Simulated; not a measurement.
Scan of the k-point mesh.
- system: SnBi$_{3}$ (I4/mmm, 4 atoms in the cell)
- method: unnamed code, DFT PBEsol, scalar-relativistic, plane waves, PAW; cutoff 420 eV, Gaussian smearing of 0.1 eV
ΔE is the free energy less its value at the densest setting, 18×18×18.
Dashed lines or grey bands mark the tolerance: 1 meV/atom.
On logarithmic panels, open markers lie below the reference value and filled ones above.
Values: 1×1×1, 2×2×2, 4×4×4, 6×6×6, 8×8×8, 10×10×10, 12×12×12, 14×14×14, 16×16×16 and 18×18×18.

How do the results converge (to 1 meV/atom)?

Answer. The free energy is within 1 meV/atom of the densest setting's value from 12×12×12 on. It is off by 270 meV/atom at 1×1×1, 290 meV/atom at 2×2×2, 4.1 meV/atom at 6×6×6 and 2.1 meV/atom at 10×10×10 (on both sides of it). The system is metallic at this level.

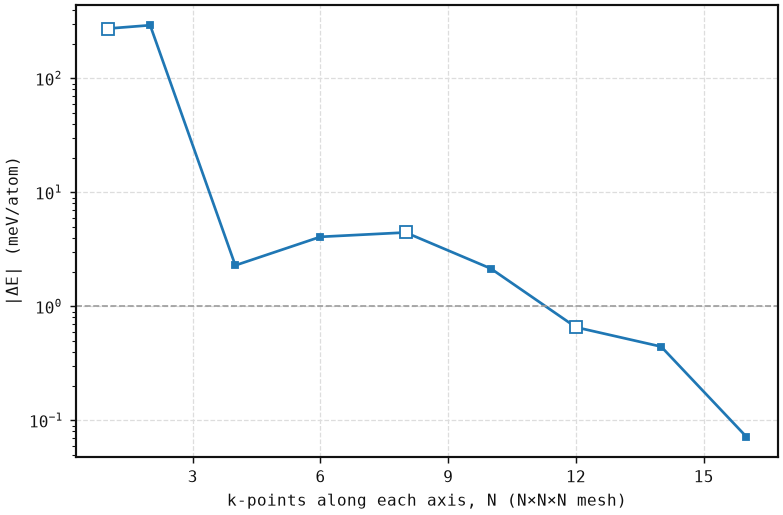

Timing: 10 timed runs behind this (PBEsol single point; inputs of 4 atoms) needed 0.94 to 64 s of wall time each (median 11 s), on one thread of Intel Xeon Platinum 8488C (Sapphire Rapids). The hosts were shared, and the program was a development build.
